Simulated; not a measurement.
# B_i (void) in ZnS (F-43m), charge +2, part 2 of 2

Aim: the structure, spin and electronic states of B_i (void) in ZnS (F-43m) with charge +2. The model is a cell of 54 host atoms with 1 B put in.

Plane-wave PAW DFT, r2SCAN; relaxation and single points of a defect supercell at fixed charge in a uniform background.

So far. Step 2 (Relaxing the atoms, r2SCAN): Among the atoms that came to bonding distance: S10–B55 1.89 Å (from 2.70); S12–B55 1.91 Å (from 2.70); S48–B55 1.88 Å (from 2.70).

**3. Single point**

Level of this step: plane-wave PAW DFT, r2SCAN; single point of a charged defect supercell on the structure relaxed with r2SCAN; PAW set soft_1.

Defect states can disperse in a cell of this size, so the energy is taken again at a 2×2×2 shifted mesh, on the relaxed structure. This run also reports how far each state near the gap is spread, and the spin density at the nuclei.

The sampling is now a 2×2×2 shifted mesh.

Contents of qp2_M1.point/input.yaml:

```yaml
crystal:
  checkpoint: "../qp2_M1.relax.run"
  host: checkpoint
total_charge: 2
basis:
  ecutwfc: 500
  xc_grid: 2
hamiltonian:
  xc: r2scan
  pseudopotentials: { kind: paw, paw: { folder: soft_1 } }
kpoints:
  mp_grid: { grid: [2, 2, 2], shift: [0.5, 0.5, 0.5] }
magnetization:
  spin_polarized: true
  initial_magnetization: 1
  spin_locking: { lock_magnetization: hard }
scf:
  occupations: { method: fermi_dirac, width: 0.01 }
  max_iter: 100
output:
  forces: true
  eigenvalues: true
  charged_corrections:
    epsilon: 6.09
    static_epsilon: 9.21
    defect_position: [0.083333, 0.75, 0.75]
  eigenstates: { localisation: true }
  populations: true
  efg: {}
checkpoint:
  read: "../qp2_M1.relax.run"
  write: "../qp2_M1.point.run"
  compress: false
  write_wavefunctions: false
  write_every: 100000
```

Command:

```bash
> dft run input.yaml --threads 4 --pin off --max-ram 15073MiB --backend cpu --events-out ev --progress --plain --runs-dir out
```

Numbers of over 12 decimals in the logs are rounded to 6 here.

What it wrote:

```text
[...]
crystal.checkpoint: the structure is that of <dir>, a `relax` run, at its step 16: its result, under r2scan at a charge of 2 e; 55 atoms read, 0 with a starting moment; crystal.structure_sha256 for this input is
[...]
Crystal: 55 atoms, lattice volume = 1057.178 Å³
Basis set: ecut = 500 eV, 26813 PW (Γ), exchange–correlation on 180×180×180 points (8 copies of the dense FFT grid, shifted against one another)
Bands: 299, of which v1, the nominal top of the filled ones, is band 244 counted from 1 (243 counted from 0)
Symmetry: 1 space group operations
[...]
k-points: 4 of 8 (time reversal used)
[...]
Stability of the state it starts from, as read at its close in the collinear treatment: not read, because the mixer in use, unlike msr1, does not test its closes by its own steps (another_mixer); its run was given moments
Starting moments: Σ|m| = 1 μB on 55 of 55 sites; this step starts from the density that it was given
[...]
SCF iter  12: F=-114469.288527 eV  HF=-114469.288527 eV  |F-HF|=1.46e-10  |Δ(HF+E_count)|=   1.07e-8  Δρ=5.43e-7 (↑5.29e-7 ↓5.43e-7)  dr2=8.69e-9  dr2_τ=5.14e-11  dr2_m=1.53e-10  M=1.000 μB ∫|m|=1.179 μB  ethr=4.11e-12  ⟨swp⟩=3.5  Hψ=6319  notcnv=0
SCF 1 converged in 12 iterations: F = -114469.288527 eV  dr2 = 8.69e-9
[...]
this state was not tested for a lower state beside it, because the mixer in use, unlike msr1, does not test its closes by its own steps (another_mixer; see scf.mixing.algorithm and scf.lower_state_search)
SCF converged after 12 iterations
Magnetization: 1.0000 μB (244.0000 up, 243.0000 down)
Absolute magnetization: 1.1874 μB (∫|ρ↑−ρ↓|, with the PAW one-centre terms)
[...]
Per-site moments (μB) at R_I (Å): [(0.000719221, 0.956283), (0.00504291, 0.950892), (0.000719091, 0.951943), [... 52 left out ...]
Free energy (F): -114469.288527 eV
[...]
Internal energy: -114469.288527 eV  (E = F + TS)
E sigma→0 (E₀):  -114469.288527 eV
Fermi energy:    7.797780 (↑ 7.797780, ↓ 6.992959) eV
[...]
--- Forces (eV/Å), atoms counted from 1 ---
  atom   1  Zn     0.01789801     0.03126605     0.02863254
  atom   2  S     -0.01456948    -0.04233102    -0.03809400
  [... 2 atoms left out ...]
  atom   5  Zn     0.03147970     0.02562160     0.02844997
  [... 4 atoms left out ...]
  atom  10  S     -0.17703028    -0.13133469    -0.03277601
  [... 1 atom left out ...]
  atom  12  S      0.08888646     0.10830277     0.09619444
  atom  13  Zn     0.01044398     0.03359597     0.03613655
  [... 2 atoms left out ...]
  atom  16  S     -0.01179320    -0.04204255    -0.02256688
  atom  17  Zn     0.00596195     0.01506922     0.02899855
  [... 17 atoms left out ...]
  atom  35  Zn     0.02693366     0.02984897     0.01534762
  [... 12 atoms left out ...]
  atom  48  S     -0.02338578    -0.13009078    -0.20599958
  [... 3 atoms left out ...]
  atom  52  S     -0.03621946    -0.02954725    -0.02960990
  [... 2 atoms left out ...]
  atom  55  B      0.06249763     0.06075236     0.05104515
  max |Σ_I F_I| component: 1.36e-3 eV/Å
--- PAW observables at the nuclei: V_zz in 10²¹ V/m², potentials from the cell's mean, atoms counted from 1 ---
  [... 8 lines on atoms farther from the defect left out ...]
  atom   5  Zn V_zz =    -0.247389   η = 0.6366   by run symmetry: allowed
            electrostatic potential = -3942.599415 V   contact ρ = 169877.490978 e/Å³   contact ρ_s (e/Å³): all electrons -0.011827, valence -0.010679
  [... 8 lines on atoms farther from the defect left out ...]
  atom  10  S  V_zz =    +7.411072   η = 0.0281   by run symmetry: allowed
[...]
atom  12  S  V_zz =    +7.857689   η = 0.2573   by run symmetry: allowed
[...]
atom  13  Zn V_zz =    -7.252037   η = 0.8920   by run symmetry: allowed
[...]
atom  16  S  V_zz =    +1.546525   η = 0.4177   by run symmetry: allowed
[...]
atom  17  Zn V_zz =    -7.088104   η = 0.8236   by run symmetry: allowed
[...]
atom  35  Zn V_zz =    -7.311547   η = 0.8559   by run symmetry: allowed
[...]
atom  48  S  V_zz =    +7.236816   η = 0.0790   by run symmetry: allowed
[...]
atom  52  S  V_zz =    +1.372294   η = 0.0625   by run symmetry: allowed
[...]
atom  55  B  V_zz =    -1.289982   η = 0.2115   by run symmetry: allowed
[...]
--- Charged-cell corrections in eV (Makov–Payne, q = +2.000 e, ε = 6.090 of the electrons, 9.210 with the ions) ---
[...]
E_corr1          = +1.340772  (monopole, q²α_M/2εL)
  F Makov-Payne    = n/a  (the rows are of the electrons' constant alone; dft place-levels tells what screens the charge)
[...]
--- Band table (eV; the first three rows and the last of 8) ---
[...]
[... further k-points left out ...]
--- Löwdin populations: 55 sites ---
  site symbol       q [e]    m [muB]
     0     Zn     10.6661     0.0004
     1      S      7.1120     0.0064
  [... 2 atoms left out ...]
     4     Zn     10.6579    -0.0002
  [... 4 atoms left out ...]
     9      S      6.5917     0.0114
  [... 1 atom left out ...]
    11      S      6.6188     0.0083
    12     Zn     10.6523     0.0000
  [... 2 atoms left out ...]
    15      S      7.0959     0.0064
    16     Zn     10.6526     0.0001
  [... 17 atoms left out ...]
    34     Zn     10.6512     0.0000
  [... 12 atoms left out ...]
    47      S      6.5866     0.0110
  [... 3 atoms left out ...]
    51      S      7.0968     0.0049
  [... 2 atoms left out ...]
    54      B      3.5550     0.7475
  spilling = 0.010383 (of n_electrons = 487.000000)
```

It took 23 min on 4 threads of AMD EPYC 7571, shared host; peak memory 8.2 GiB.

Under r2SCAN at a 2×2×2 shifted mesh the largest force component on this structure is 0.21 eV/Å, so it isn't at rest in these settings.

From eigenstates.tsv, first k-point; energies on the run's zero. The participation number counts the atoms that a state is spread over, of 55; bands count from 0.

```csv
spin,band,energy (eV),occupation,participation,largest share on,share
down,237,5.005,1.00,36.1,S52,0.05
down,238,5.105,1.00,39.1,S32,0.05
down,239,5.146,1.00,40.6,S40,0.05
down,240,5.173,1.00,39.3,S22,0.04
down,241,5.547,1.00,37.2,S20,0.05
down,242,5.591,1.00,35.4,S40,0.05
down,243,8.395,0.00,13.6,B55,0.16
down,244,8.666,0.00,34.4,B55,0.10
down,245,9.091,0.00,18.8,B55,0.19
down,246,9.433,0.00,32.5,Zn31,0.09
down,247,9.588,0.00,32.9,Zn49,0.08
up,238,5.087,1.00,38.5,S32,0.06
up,239,5.136,1.00,39.8,S40,0.05
up,240,5.168,1.00,39.4,S22,0.04
up,241,5.522,1.00,35.1,S20,0.06
up,242,5.587,1.00,35.4,S40,0.05
up,243,7.202,1.00,5.0,B55,0.42
up,244,8.295,0.00,13.3,Zn33,0.13
up,245,8.840,0.00,47.7,Zn13,0.05
up,246,9.399,0.00,28.7,Zn31,0.10
up,247,9.578,0.00,33.3,Zn49,0.08
up,248,9.681,0.00,26.2,Zn33,0.10
```

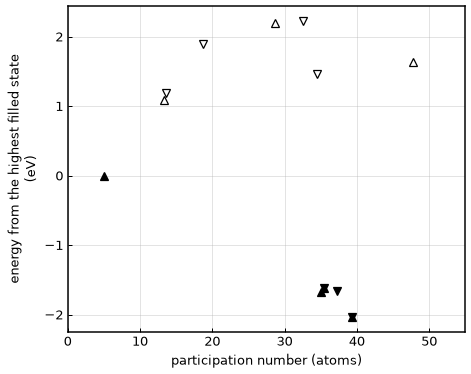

States next to the filling edge at the first k-point: energy against spread. Filled marks are occupied, open marks empty; triangles up and down are the spins.

Under r2SCAN at the first k-point of a 2×2×2 shifted mesh, the highest filled state is spin up, spread over 5 of 55 atoms, and the lowest empty one, 1.09 eV above it, is spin up, spread over 13 of 55 atoms.

Löwdin populations of the atoms near the centre, and their excess over far atoms of the same element, which can also hold differences between inequivalent host sites (the log counts sites from 0):

```csv
atom,distance from the centre (Å),electrons,excess
B55,1.36,3.555,-
Zn5,2.34,10.658,-0.013
S48,2.44,6.587,-0.523
S10,2.46,6.592,-0.518
Zn17,2.47,10.653,-0.018
Zn13,2.51,10.652,-0.019
Zn35,2.51,10.651,-0.020
S12,2.53,6.619,-0.490
```

The largest moments in the atoms' spheres: B55 0.29, Zn7 0.01, Zn29 0.01, Zn25 0.01, S10 0.01, S12 0.01 μB.

Isotropic hyperfine couplings from the contact spin densities (Fermi contact term with core polarisation, no dipolar part), the largest:

| atom | isotope | distance from the centre (Å) | contact spin density (e/Å³) | A (MHz) |
| --- | --- | --- | --- | --- |
| B55 | 11B | 1.36 | 0.866 | 184.1 |
| Zn7 | 67Zn | 4.52 | 1.32 | 54.7 |
| Zn29 | 67Zn | 4.52 | 1.29 | 53.4 |
| Zn25 | 67Zn | 4.56 | 1.11 | 46.2 |
| S48 | 33S | 2.44 | 0.284 | 14.5 |
| S10 | 33S | 2.46 | 0.280 | 14.3 |
| S12 | 33S | 2.53 | 0.208 | 10.6 |
| Zn31 | 67Zn | 4.46 | 0.236 | 9.8 |
| S22 | 33S | 6.00 | 0.111 | 5.6 |
| S38 | 33S | 5.99 | 0.110 | 5.6 |

From the caveats of place-levels on the r2SCAN run of this state at a 2×2×2 shifted mesh, each cut to its opening words:

- charge +2 (1 μB): it parts from the run at its places by a charge that spreads by about 2.1 Å along one vector (1.6 Å or more is wide), by its potential at epsilon 6.09, taken [...]
- charge +2 (1 μB): the far atoms show a dipole or second moment of the defect's charge, for which the correction takes or leaves out 0.543 eV: further moments aren't read, and [...]
- charge +2 (1 μB): its displacements don't fall off away from the defect: farther atoms stand 0.043 Å off the host's places
- charge +2 (1 μB): flagged: stability check not made

**4. Summary of results**

```json
{"charge": "+2", "total moment": "1.00 μB, locked in the input", "energy gained in the first finished relaxation of this state as set up": "3.11 eV, from the start as set up", "largest displacement from the places given at the start": "1.37 Å", "neighbours of B55": "S 1.88, S 1.89, S 1.91, Zn 2.54, Zn 2.56, Zn 2.56 Å", "correction by place-levels, image charge and alignment (r2SCAN)": "0.84 eV", "highest filled state at the first k-point": "spin up, spread over 5 of 55 atoms", "lowest empty state at the first k-point": "1.09 eV above it, spin up, spread over 13 of 55 atoms"}
```

At charge +2 the cell relaxes by 3.11 eV from its start (a figure that depends in part on that start) in its first finished relaxation; after the last one (r2SCAN) atoms stand up to 1.37 Å from the places given at the start; at the first k-point the highest filled state is spread over 5 of 55 atoms and the lowest empty one lies 1.09 eV above it. place-levels (r2SCAN) holds charge +2 at 1 μB, and puts (+2/+1) at 1.55 eV (no change of the lowest state) above the valence top, with a gap of 2.70 eV. The energy fell by 3.109 eV from the randomly displaced start; against the sites as typed, B55 ends farthest off, by 1.37 Å, once the mean shift is taken out. B55 ends 1.36 Å from where it was put, so the defect's name tells the start alone. Against a neutral run at the same places, place-levels reads the difference in charge as wide (2.08 Å where it is widest against the cell, wide from 1.62 Å); the carrier so read can be that of either run. What this leaves open: r2SCAN makes the gap too small and tends to spread out bound carriers; force components of up to 0.21 eV/Å remain in a run at the final settings.

[Logs are printed without paths, hosts, clocks, repeated set-up lines and the standing remarks that a program may print on its own settings, such as how far it seeks lower states.]

[Hosts, paths, dates, database ids (printed as entryN), source tags and the programs' standing remarks are cut or masked in the printed files.]

[A defect's name tells the site on which it was built; relaxed atoms can leave that site.]

[For some hosts the program warned that the k-mesh of the response run may be too coarse for force constants and the static dielectric constant; such warnings are not shown here.]
